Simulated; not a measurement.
# Charge state 0 of I_F in Rb2SiF6 (Fm-3m)

How does the lattice of Rb2SiF6 (Fm-3m) respond to I_F at charge 0, and which states lie at the filling edge? The model is a cell of 72 host atoms with 1 F taken out and 1 I put in.

Method: plane-wave PAW DFT, LDA and PBEsol; relaxation and single points of a defect supercell.

### 1. The starting structure

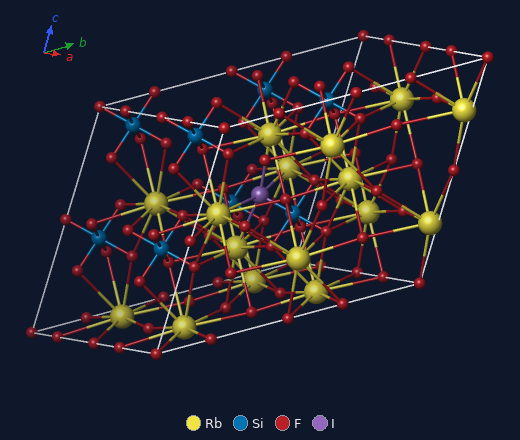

The starting structure, seen slightly off an axis (rubidium yellow, silicon blue, fluorine red, iodine purple). Bonds to atoms that aren't drawn are left out. Some periodic images of atoms are drawn too.

The cell holds 72 atoms: 16 Rb, 8 Si, 47 F and 1 I. Its edges and angles: a = 11.513 Å, b = 11.513 Å, c = 11.513 Å, α = 60.0°, β = 60.0°, γ = 60.0°. It derives from Rb2SiF6 (space group Fm-3m). Nearest the centre at fractional (0.396, 0.396, 0.604): I15 at 0.00 Å, Si66 at 1.69 Å, F44 at 2.39 Å, F22 at 2.39 Å, F52 at 2.39 Å, F36 at 2.39 Å, Rb1 at 2.90 Å, Rb29 at 2.90 Å.

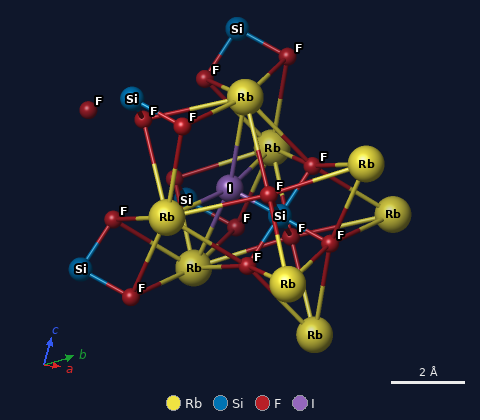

The atoms within 5 Å of the centre. Bonds to atoms that aren't drawn are left out.

Coordinates:

```xyz
72
Lattice="0.0000 8.1406 8.1406 8.1406 0.0000 8.1406 8.1406 8.1406 0.0000" Properties=species:S:1:pos:R:3 pbc="T T T"
Rb    6.1055    6.1055    6.1055
Rb    2.0352    2.0352    2.0352
Si    0.0000    0.0000    0.0000
F     4.0703    6.4512    4.0703
F     4.0703    4.0703    1.6894
F     4.0703    4.0703    6.4512
F     4.0703    1.6894    4.0703
F     6.4512    4.0703    4.0703
F     1.6894    4.0703    4.0703
Rb   10.1758   10.1758    6.1055
Rb    6.1055    6.1055    2.0352
Si    4.0703    4.0703    0.0000
F     8.1406   10.5215    4.0703
F     8.1406    8.1406    1.6894
I     8.1406    8.1406    6.4512
F     8.1406    5.7598    4.0703
F    10.5215    8.1406    4.0703
F     5.7598    8.1406    4.0703
Rb   10.1758    6.1055   10.1758
Rb    6.1055    2.0352    6.1055
Si    4.0703    0.0000    4.0703
F     8.1406    6.4512    8.1406
F     8.1406    4.0703    5.7598
F     8.1406    4.0703   10.5215
F     8.1406    1.6894    8.1406
F    10.5215    4.0703    8.1406
F     5.7598    4.0703    8.1406
Rb   14.2461   10.1758   10.1758
Rb   10.1758    6.1055    6.1055
Si    8.1406    4.0703    4.0703
F    12.2109   10.5215    8.1406
F    12.2109    8.1406    5.7598
F    12.2109    8.1406   10.5215
F    12.2109    5.7598    8.1406
F    14.5918    8.1406    8.1406
F     9.8301    8.1406    8.1406
Rb    6.1055   10.1758   10.1758
Rb    2.0352    6.1055    6.1055
Si    0.0000    4.0703    4.0703
F     4.0703   10.5215    8.1406
F     4.0703    8.1406    5.7598
F     4.0703    8.1406   10.5215
F     4.0703    5.7598    8.1406
F     6.4512    8.1406    8.1406
F     1.6894    8.1406    8.1406
Rb   10.1758   14.2461   10.1758
Rb    6.1055   10.1758    6.1055
Si    4.0703    8.1406    4.0703
F     8.1406   14.5918    8.1406
F     8.1406   12.2109    5.7598
F     8.1406   12.2109   10.5215
F     8.1406    9.8301    8.1406
F    10.5215   12.2109    8.1406
F     5.7598   12.2109    8.1406
Rb   10.1758   10.1758   14.2461
Rb    6.1055    6.1055   10.1758
Si    4.0703    4.0703    8.1406
F     8.1406   10.5215   12.2109
F     8.1406    8.1406    9.8301
F     8.1406    8.1406   14.5918
F     8.1406    5.7598   12.2109
F    10.5215    8.1406   12.2109
F     5.7598    8.1406   12.2109
Rb   14.2461   14.2461   14.2461
Rb   10.1758   10.1758   10.1758
Si    8.1406    8.1406    8.1406
F    12.2109   14.5918   12.2109
F    12.2109   12.2109    9.8301
F    12.2109   12.2109   14.5918
F    12.2109    9.8301   12.2109
F    14.5918   12.2109   12.2109
F     9.8301   12.2109   12.2109
```

Screening for the image-charge correction: ε∞ = 2.05, ε0 = 4.75, computed on the host (DFPT, LDA).

The cell's shortest repeat is 11.5 Å.

### 2. Geometry, LDA

The atoms start from small random displacements, which break the site symmetry. Forces are taken at one point at (¼, ¼, ¼).

File q0.relax/input.yaml:

```yaml
crystal:
  lattice:
    - [0.0, 4.07031613, 4.07031613]
    - [4.07031613, 0.0, 4.07031613]
    - [4.07031613, 4.07031613, 0.0]
  atoms:
    - { symbol: Rb, position: [0.75, 0.75, 0.75] }
    - { symbol: Rb, position: [0.25, 0.25, 0.25] }
    - { symbol: Si, position: [0.0, 0.0, 0.0] }
    - { symbol: F, position: [0.79246745, 0.20753255, 0.79246745] }
    - { symbol: F, position: [0.20753255, 0.20753255, 0.79246745] }
    - { symbol: F, position: [0.79246745, 0.79246745, 0.20753255] }
    - { symbol: F, position: [0.20753255, 0.79246745, 0.20753255] }
    - { symbol: F, position: [0.20753255, 0.79246745, 0.79246745] }
    - { symbol: F, position: [0.79246745, 0.20753255, 0.20753255] }
  supercell: [2, 2, 2]
  defects: [{ substitution: { at: 14, symbol: I } }]
basis:
  ecutwfc: 420
  xc_grid: 2
hamiltonian:
  xc: lda
kpoints:
  mp_grid: { grid: [1, 1, 1], shift: [0.25, 0.25, 0.25] }
scf:
  occupations: { method: fixed }
  max_iter: 60
output:
  forces: true
  charged_corrections: { epsilon: 2.05, static_epsilon: 4.75 }
relax:
  f_tol: 0.02
  max_steps: 80
  random_displacement: { seed: 5011 }
checkpoint:
  write: "../q0.relax.run"
  compress: false
  write_wavefunctions: true
  write_every: 100000
```

Launch:

```console
> dft run input.yaml --threads 4 --pin off --max-ram 6594MiB --backend cpu --events-out ev --progress --plain --runs-dir out
```

Numbers of over 12 decimals in the logs are rounded to 6 here.

What it wrote:

```text
[... repeated set-up lines and file paths are left out, and long positions are rounded to six places ...]
Engine: dft, aarch64-unknown-linux-gnu
Pseudopotentials: kind: paw
Pseudopotential: Rb, paw, valence charge 9, recommended cutoff 420 eV (normal), Rb.paw
Pseudopotential: Si, paw, valence charge 4, recommended cutoff 420 eV (normal), Si.paw
Pseudopotential: F, paw, valence charge 7, recommended cutoff 420 eV (normal), F.paw
Pseudopotential: I, paw, valence charge 17, recommended cutoff 420 eV (normal), I.paw
Functional definition: SPW92
  exchange = slater_x
  correlation = pw_c
Crystal: 72 atoms, lattice volume = 1078.958 Å³
Basis set: ecut = 420 eV, 21187 PW (Γ), exchange–correlation on 160×160×160 points (8 copies of the dense FFT grid, shifted against one another)
Bands: 333, of which v1, the nominal top of the filled ones, is band 261 counted from 1 (260 counted from 0)
Symmetry: 1 space group operations
k-points: 1
Non-local potential: Rb, projectors of the file, l = 0: 3, l = 1: 2, l = 2: 2
Non-local potential: Si, projectors of the file, l = 0: 2, l = 1: 2, l = 2: 2
Non-local potential: F, projectors of the file, l = 0: 2, l = 1: 2, l = 2: 1
Non-local potential: I, projectors of the file, l = 0: 2, l = 1: 2, l = 2: 2, l = 3: 2
PAW form: soft (Blöchl's): semilocal exchange-correlation on the pseudo side does not see the compensation charge
PAW frozen core: Rb, regenerated for the run's functional, and the local potential with it (the file was generated under x = pbe(κ = 0.804, μ = 0.219515), c = pbe(β = 0.066725))
PAW frozen core: Si, regenerated for the run's functional, and the local potential with it (the file was generated under x = pbe(κ = 0.804, μ = 0.219515), c = pbe(β = 0.066725))
PAW frozen core: F, regenerated for the run's functional, and the local potential with it (the file was generated under x = pbe(κ = 0.804, μ = 0.219515), c = pbe(β = 0.066725))
PAW frozen core: I, regenerated for the run's functional, and the local potential with it (the file was generated under x = pbe(κ = 0.804, μ = 0.219515), c = pbe(β = 0.066725))
PAW one-centre angular grid: Rb, 110 points (default); XC on 64 Gauss nodes
PAW one-centre angular grid: Si, 110 points (default); XC on 64 Gauss nodes
PAW one-centre angular grid: F, 110 points (default); XC on 64 Gauss nodes
PAW one-centre angular grid: I, 590 points (default); XC on 64 Gauss nodes
Initial density: superposition of atomic densities (neutral atoms: chi_scale 0, normalization atom), corrected by the library's trained network
Initial wavefunctions: pseudopotential atomic-orbital guess
Functional: x = slater, c = lda
SCF iter   1: F=—  HF=-100345.618455 eV  |F-HF|=—  |Δ(HF+E_count)|=         —  Δρ=1.64e-2  dr2=2.12e0  ethr=1.77e-3  ⟨swp⟩=6.0  Hψ=1222  notcnv=0  defer=69
preconditioner: auto → Resta (q_TF=auto, 2.417 Å⁻¹)  ε∞=2.9  [insulator: Δε(μ)=5.180 eV  Ē_g=18.733 eV  n_scr=258 (ndim 8)  ℏωp=25.6 eV  f_vac=0.128  ε∞_Penn≈2.9]
SCF iter   2: F=—  HF=-100344.989079 eV  |F-HF|=—  |Δ(HF+E_count)|=   6.29e-1  Δρ=4.20e-3  dr2=9.17e-2  ethr=4.06e-4  ⟨swp⟩=3.0  Hψ=578  notcnv=0  defer=70
SCF iter   3: F=—  HF=-100344.964340 eV  |F-HF|=—  |Δ(HF+E_count)|=   2.47e-2  Δρ=1.80e-3  dr2=2.97e-2  ethr=1.76e-5  ⟨swp⟩=4.0  Hψ=505  notcnv=0  defer=70
SCF iter   4: F=—  HF=-100344.956031 eV  |F-HF|=—  |Δ(HF+E_count)|=   8.31e-3  Δρ=7.95e-4  dr2=5.91e-3  ethr=5.69e-6  ⟨swp⟩=3.0  Hψ=537  notcnv=0  defer=70
SCF iter   5: F=—  HF=-100344.955937 eV  |F-HF|=—  |Δ(HF+E_count)|=   9.46e-5  Δρ=2.10e-4  dr2=4.55e-4  ethr=1.13e-6  ⟨swp⟩=2.0  Hψ=611  notcnv=0  defer=70
SCF iter   6: F=—  HF=-100344.955811 eV  |F-HF|=—  |Δ(HF+E_count)|=   1.26e-4  Δρ=4.65e-5  dr2=3.10e-5  ethr=8.72e-8  ⟨swp⟩=3.0  Hψ=498  notcnv=0  defer=70
SCF iter   7: F=-100344.955805 eV  HF=-100344.955806 eV  |F-HF|=5.46e-7  |Δ(HF+E_count)|=   5.18e-6  Δρ=1.46e-5  dr2=2.58e-6  ethr=1.92e-9  ⟨swp⟩=5.0  Hψ=1116  notcnv=0
SCF 1 converged in 7 iterations: F = -100344.955805 eV  dr2 = 2.58e-6
  greatest PAW one-centre occupation: 1.002 electrons in one spin orbital (limit 2), on the I atom at site 14 (counted from 0), in its partial waves of l = 2
relax step   1: F+E_penalty+E_count = -100344.95580506 eV  Δ(F+E_penalty+E_count) = +0.000e0 eV  max|allowed force component| = 4.777e1 eV/Å  Δτ_max = 0.0000 Å  (7 SCF iters, dr2 threshold 1.00e-5 eV, accepted)
[... the SCF cycles and remarks between the steps are left out from here to the last step ...]
relax step   2: F+E_penalty+E_count = -100353.45300401 eV  Δ(F+E_penalty+E_count) = -8.497e0 eV  max|allowed force component| = 1.777e1 eV/Å  Δτ_max = 0.1949 Å  (6 SCF iters, dr2 threshold 1.00e-4 eV, accepted)
relax step   3: F+E_penalty+E_count = -100357.70883308 eV  Δ(F+E_penalty+E_count) = -4.256e0 eV  max|allowed force component| = 6.987e0 eV/Å  Δτ_max = 0.1964 Å  (6 SCF iters, dr2 threshold 1.00e-4 eV, accepted)
relax step   4: F+E_penalty+E_count = -100359.82307556 eV  Δ(F+E_penalty+E_count) = -2.114e0 eV  max|allowed force component| = 2.074e0 eV/Å  Δτ_max = 0.2000 Å  (6 SCF iters, dr2 threshold 1.00e-4 eV, accepted)
relax step   5: F+E_penalty+E_count = -100360.09702269 eV  Δ(F+E_penalty+E_count) = -2.739e-1 eV  max|allowed force component| = 3.768e-1 eV/Å  Δτ_max = 0.2000 Å  (6 SCF iters, dr2 threshold 1.00e-4 eV, accepted)
relax step   6: F+E_penalty+E_count = -100360.12732076 eV  Δ(F+E_penalty+E_count) = -3.030e-2 eV  max|allowed force component| = 1.676e-1 eV/Å  Δτ_max = 0.1349 Å  (6 SCF iters, dr2 threshold 8.87e-6 eV, accepted)
relax step   7: F+E_penalty+E_count = -100360.13375011 eV  Δ(F+E_penalty+E_count) = -6.429e-3 eV  max|allowed force component| = 5.355e-2 eV/Å  Δτ_max = 0.0493 Å  (6 SCF iters, dr2 threshold 1.76e-6 eV, accepted)
SCF iter   1: F=—  HF=-100360.134564 eV  |F-HF|=—  |Δ(HF+E_count)|=         —  Δρ=1.04e-3  dr2=6.46e-3  ethr=9.28e-6  ⟨swp⟩=7.0  Hψ=705  notcnv=0  defer=70
SCF iter   2: F=—  HF=-100360.132898 eV  |F-HF|=—  |Δ(HF+E_count)|=   1.67e-3  Δρ=4.88e-4  dr2=1.10e-3  ethr=1.24e-6  ⟨swp⟩=3.0  Hψ=612  notcnv=0  defer=70
SCF iter   3: F=—  HF=-100360.132638 eV  |F-HF|=—  |Δ(HF+E_count)|=   2.61e-4  Δρ=1.10e-4  dr2=6.54e-5  ethr=2.10e-7  ⟨swp⟩=2.0  Hψ=527  notcnv=0  defer=70
SCF iter   4: F=—  HF=-100360.134373 eV  |F-HF|=—  |Δ(HF+E_count)|=   1.74e-3  Δρ=4.59e-5  dr2=1.31e-5  ethr=1.25e-8  ⟨swp⟩=2.0  Hψ=527  notcnv=0  defer=70
SCF iter   5: F=—  HF=-100360.134370 eV  |F-HF|=—  |Δ(HF+E_count)|=   3.20e-6  Δρ=9.27e-6  dr2=9.85e-7  ethr=2.50e-9  ⟨swp⟩=2.0  Hψ=505  notcnv=0  defer=70
SCF iter   6: F=-100360.134370 eV  HF=-100360.134370 eV  |F-HF|=1.10e-8  |Δ(HF+E_count)|=   1.81e-7  Δρ=3.42e-6  dr2=8.92e-8  ethr=1.92e-11  ⟨swp⟩=3.0  Hψ=1381  notcnv=0
SCF 8 converged in 6 iterations: F = -100360.134370 eV  dr2 = 8.92e-8
relax step   8: F+E_penalty+E_count = -100360.13437000 eV  Δ(F+E_penalty+E_count) = -6.199e-4 eV  max|allowed force component| = 6.417e-3 eV/Å  Δτ_max = 0.0130 Å  (6 SCF iters, accepted)
NSCF: frozen V_eff on 1 k-points
the band table was solved once a step of the walk had ended and its energy, with any forces and stress, was formed, with the checks that follow a solve (1588 applications of the Hamiltonian). They found nothing against the state; [...]
SCF converged after 6 iterations
Free energy (F): -100360.134370 eV
Harris-Foulkes:  -100360.134370 eV  (|F-HF|=1.10e-8)
Internal energy: -100360.134370 eV  (E = F + TS)
E sigma→0 (E₀):  -100360.134370 eV
Fermi energy:    4.365547 eV
--- Per-component energies (eV) ---
  E_band       = -3294.159802
  E_kinetic    = 13408.066786
  E_local      = -41517.712899  (includes V_loc(G=0)·N_el)
  E_nonlocal   = 6499.268703
  E_hartree    = 15030.865128
  E_xc         = -6341.809426
  E_vxc        = -7494.274926  (∫ρ·V_xc dr)
  E_paw        = -57755.916425  (= ΣΔE_a)
  E_vpaw       = -4251.328429  (= ΣTr[D̂ρ^β])
  E_aug_tail   = 0.095088  (compensation charges beyond the density's cutoff)
  E_ewald      = -29694.110163
  E_core_change = 11.118839  (= ΣΔE_core)
  E_smearing   = -0.000000  (= −TS)
  E_closure    = -0.000000  (closes the sum)
  Σ components = -100360.134370   (vs F -100360.134370, Δ=0.00e0)
--- Forces (eV/Å), atoms counted from 1 ---
  atom   1  Rb     0.00154662     0.00135130     0.00058692
  atom   2  Rb     0.00013020     0.00031715    -0.00032771
  [... 7 atoms left out ...]
  atom  10  Rb    -0.00134248    -0.00132777     0.00051247
  [... 4 atoms left out ...]
  atom  15  I      0.00000678    -0.00027083    -0.00315887
  [... 6 atoms left out ...]
  atom  22  F     -0.00007863     0.00572535    -0.00254287
  [... 6 atoms left out ...]
  atom  29  Rb    -0.00126804     0.00091750     0.00049115
  [... 6 atoms left out ...]
  atom  36  F     -0.00623508     0.00031220    -0.00280551
  [... 7 atoms left out ...]
  atom  44  F      0.00592788     0.00021704    -0.00283993
  [... 2 atoms left out ...]
  atom  47  Rb     0.00133027    -0.00183527     0.00080055
  [... 4 atoms left out ...]
  atom  52  F     -0.00004412    -0.00641672    -0.00301868
  [... 13 atoms left out ...]
  atom  66  Si     0.00038027     0.00011088     0.00007219
  [... 6 atoms left out ...]
  max |Σ_I F_I| component: 8.69e-5 eV/Å
--- Band table (eV) ---
  k-point 0: bands = ["-38.2795", "-38.2382", "-38.2368", "-38.1377", [... 325 left out ...] "14.5110", "14.5463", "14.5811", "14.6162"]
--- Relaxed structure (8 steps of the walk, 8 accepted, 0 SCFs on fresh bases) ---
  F+E_penalty+E_count = -100360.13437000 eV   max|allowed force component| = 6.417e-3 eV/Å
  atoms:
    - { symbol: Rb, position: [0.373763, 0.372221, 0.352882] }
    - { symbol: Rb, position: [0.128849, 0.127318, 0.123570] }
    [... 7 atoms left out ...]
    - { symbol: Rb, position: [0.373807, 0.372278, 0.901323] }
    [... 4 atoms left out ...]
    - { symbol: I, position: [0.342170, 0.340577, 0.658626] }
    [... 6 atoms left out ...]
    - { symbol: F, position: [0.397065, 0.602282, 0.397177] }
    [... 6 atoms left out ...]
    - { symbol: Rb, position: [0.099432, 0.646480, 0.627223] }
    [... 6 atoms left out ...]
    - { symbol: F, position: [0.396945, 0.602188, 0.604040] }
    [... 7 atoms left out ...]
    - { symbol: F, position: [0.603847, 0.395538, 0.397163] }
    [... 2 atoms left out ...]
    - { symbol: Rb, position: [0.648060, 0.097813, 0.627240] }
    [... 4 atoms left out ...]
    - { symbol: F, position: [0.603733, 0.395436, 0.604035] }
    [... 13 atoms left out ...]
    - { symbol: Si, position: [0.501946, 0.500404, 0.499049] }
    [... 6 atoms left out ...]
```

It took 2 min on 4 threads of Arm Neoverse V2, shared host; peak memory 2.1 GiB; 7.7 min of CPU time.

Step by step:

| step | energy less that of the first step (eV) | largest force component (eV/Å) |
| --- | --- | --- |
| 1 | 0.0000 | 47.7650 |
| 2 | -8.4972 | 17.7700 |
| 3 | -12.7530 | 6.9868 |
| 4 | -14.8673 | 2.0741 |
| 5 | -15.1412 | 0.3768 |
| 6 | -15.1715 | 0.1676 |
| 7 | -15.1779 | 0.0536 |
| 8 | -15.1786 | 0.0064 |

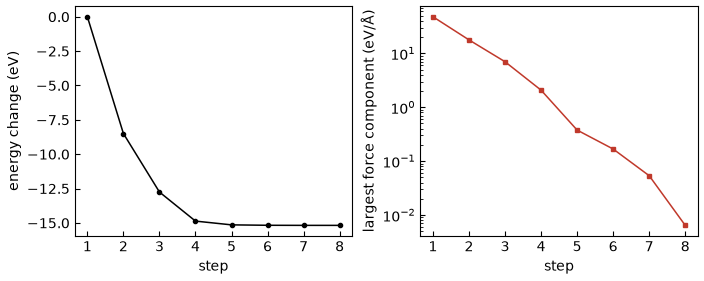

Energy and largest force along the relaxation.

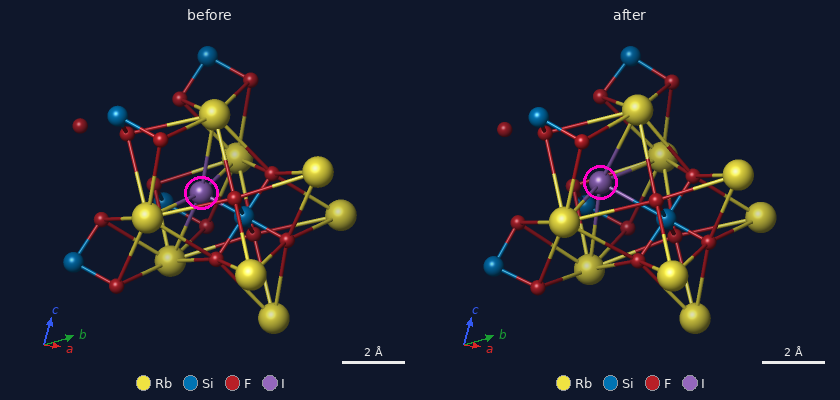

Before and after: the atoms that start within 5 Å of the centre. I15, which moves most, is ringed if it is among them. Bonds to atoms that aren't drawn are left out.

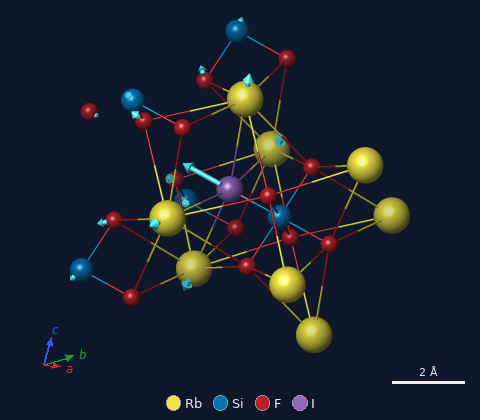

Displacements in the relaxation from the typed sites near the centre, exaggerated, the mean shift taken out; the longest in the cell stands for 0.89 Å. Bonds to atoms that aren't drawn are left out.

The atoms that moved most (Å, from the sites as typed, ahead of the random displacement, the mean shift of all atoms taken out):

| atom | dx | dy | dz | length |
| --- | --- | --- | --- | --- |
| I15 | -0.002 | -0.002 | -0.894 | 0.894 |
| Rb1 | -0.198 | -0.198 | -0.034 | 0.283 |
| Rb47 | -0.199 | 0.198 | -0.035 | 0.283 |
| Rb29 | 0.197 | -0.198 | -0.034 | 0.282 |
| Rb10 | 0.196 | 0.196 | -0.033 | 0.280 |
| F16 | 0.002 | -0.132 | -0.151 | 0.201 |
| F18 | -0.132 | 0.002 | -0.151 | 0.201 |
| F17 | 0.133 | -0.001 | -0.146 | 0.198 |

The largest force component ends at 0.0064 eV/Å, within the tolerance of 0.02 eV/Å. The energy fell by 15.18 eV, counted from the randomly displaced start.

Neighbours of I15 at the end:

| atom | distance (Å) |
| --- | --- |
| Si66 | 2.602 |
| F18 | 2.998 |
| F16 | 2.998 |
| F13 | 2.999 |
| F17 | 2.999 |
| F22 | 3.077 |
| F44 | 3.077 |
| F36 | 3.078 |
| F52 | 3.078 |

[end of part 1 of 3]

[Logs are printed without paths, hosts, clocks, repeated set-up lines and the standing remarks that a program may print on its own settings, such as how far it seeks lower states.]

[Hosts, paths, dates, database ids (printed as entryN), source tags and the programs' standing remarks are cut or masked in the printed files.]

[A defect's name tells the site on which it was built; relaxed atoms can leave that site.]

[For some hosts the program warned that the k-mesh of the response run may be too coarse for force constants and the static dielectric constant; such warnings are not shown here.]
